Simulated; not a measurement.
# CoO: crystal structure

CoO, trigonal, space group R3̄m (No. 166), a = 2.746 Å and c = 8.017 Å. The picture shows the structure after relaxing cell and atoms with PBEsol.

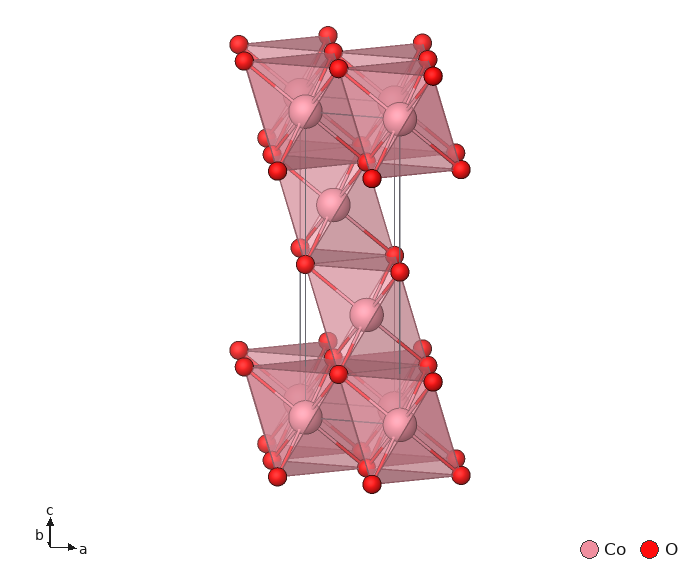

The Co atoms sit inside the shaded polyhedra. The frame is the conventional cell. Atoms beyond the cell are drawn where they complete the neighbours of those inside.

Around each Co lie six O, at the corners of a distorted octahedron, 2.07 Å away. The CoO₆ octahedra share edges and corners with one another. Each O is bound to six Co. Taken together, the bonds run through the whole crystal in three dimensions.

The conventional cell holds 3 formula units in 52.4 Å³, which makes a density of 7.13 g/cm³.

Run time: 57 s on 4 threads of Arm Neoverse V1, shared host (cell relaxation, PBEsol, spin-polarised, CoO, 4 atoms, k-mesh 12×12×12, cutoff 420 eV).
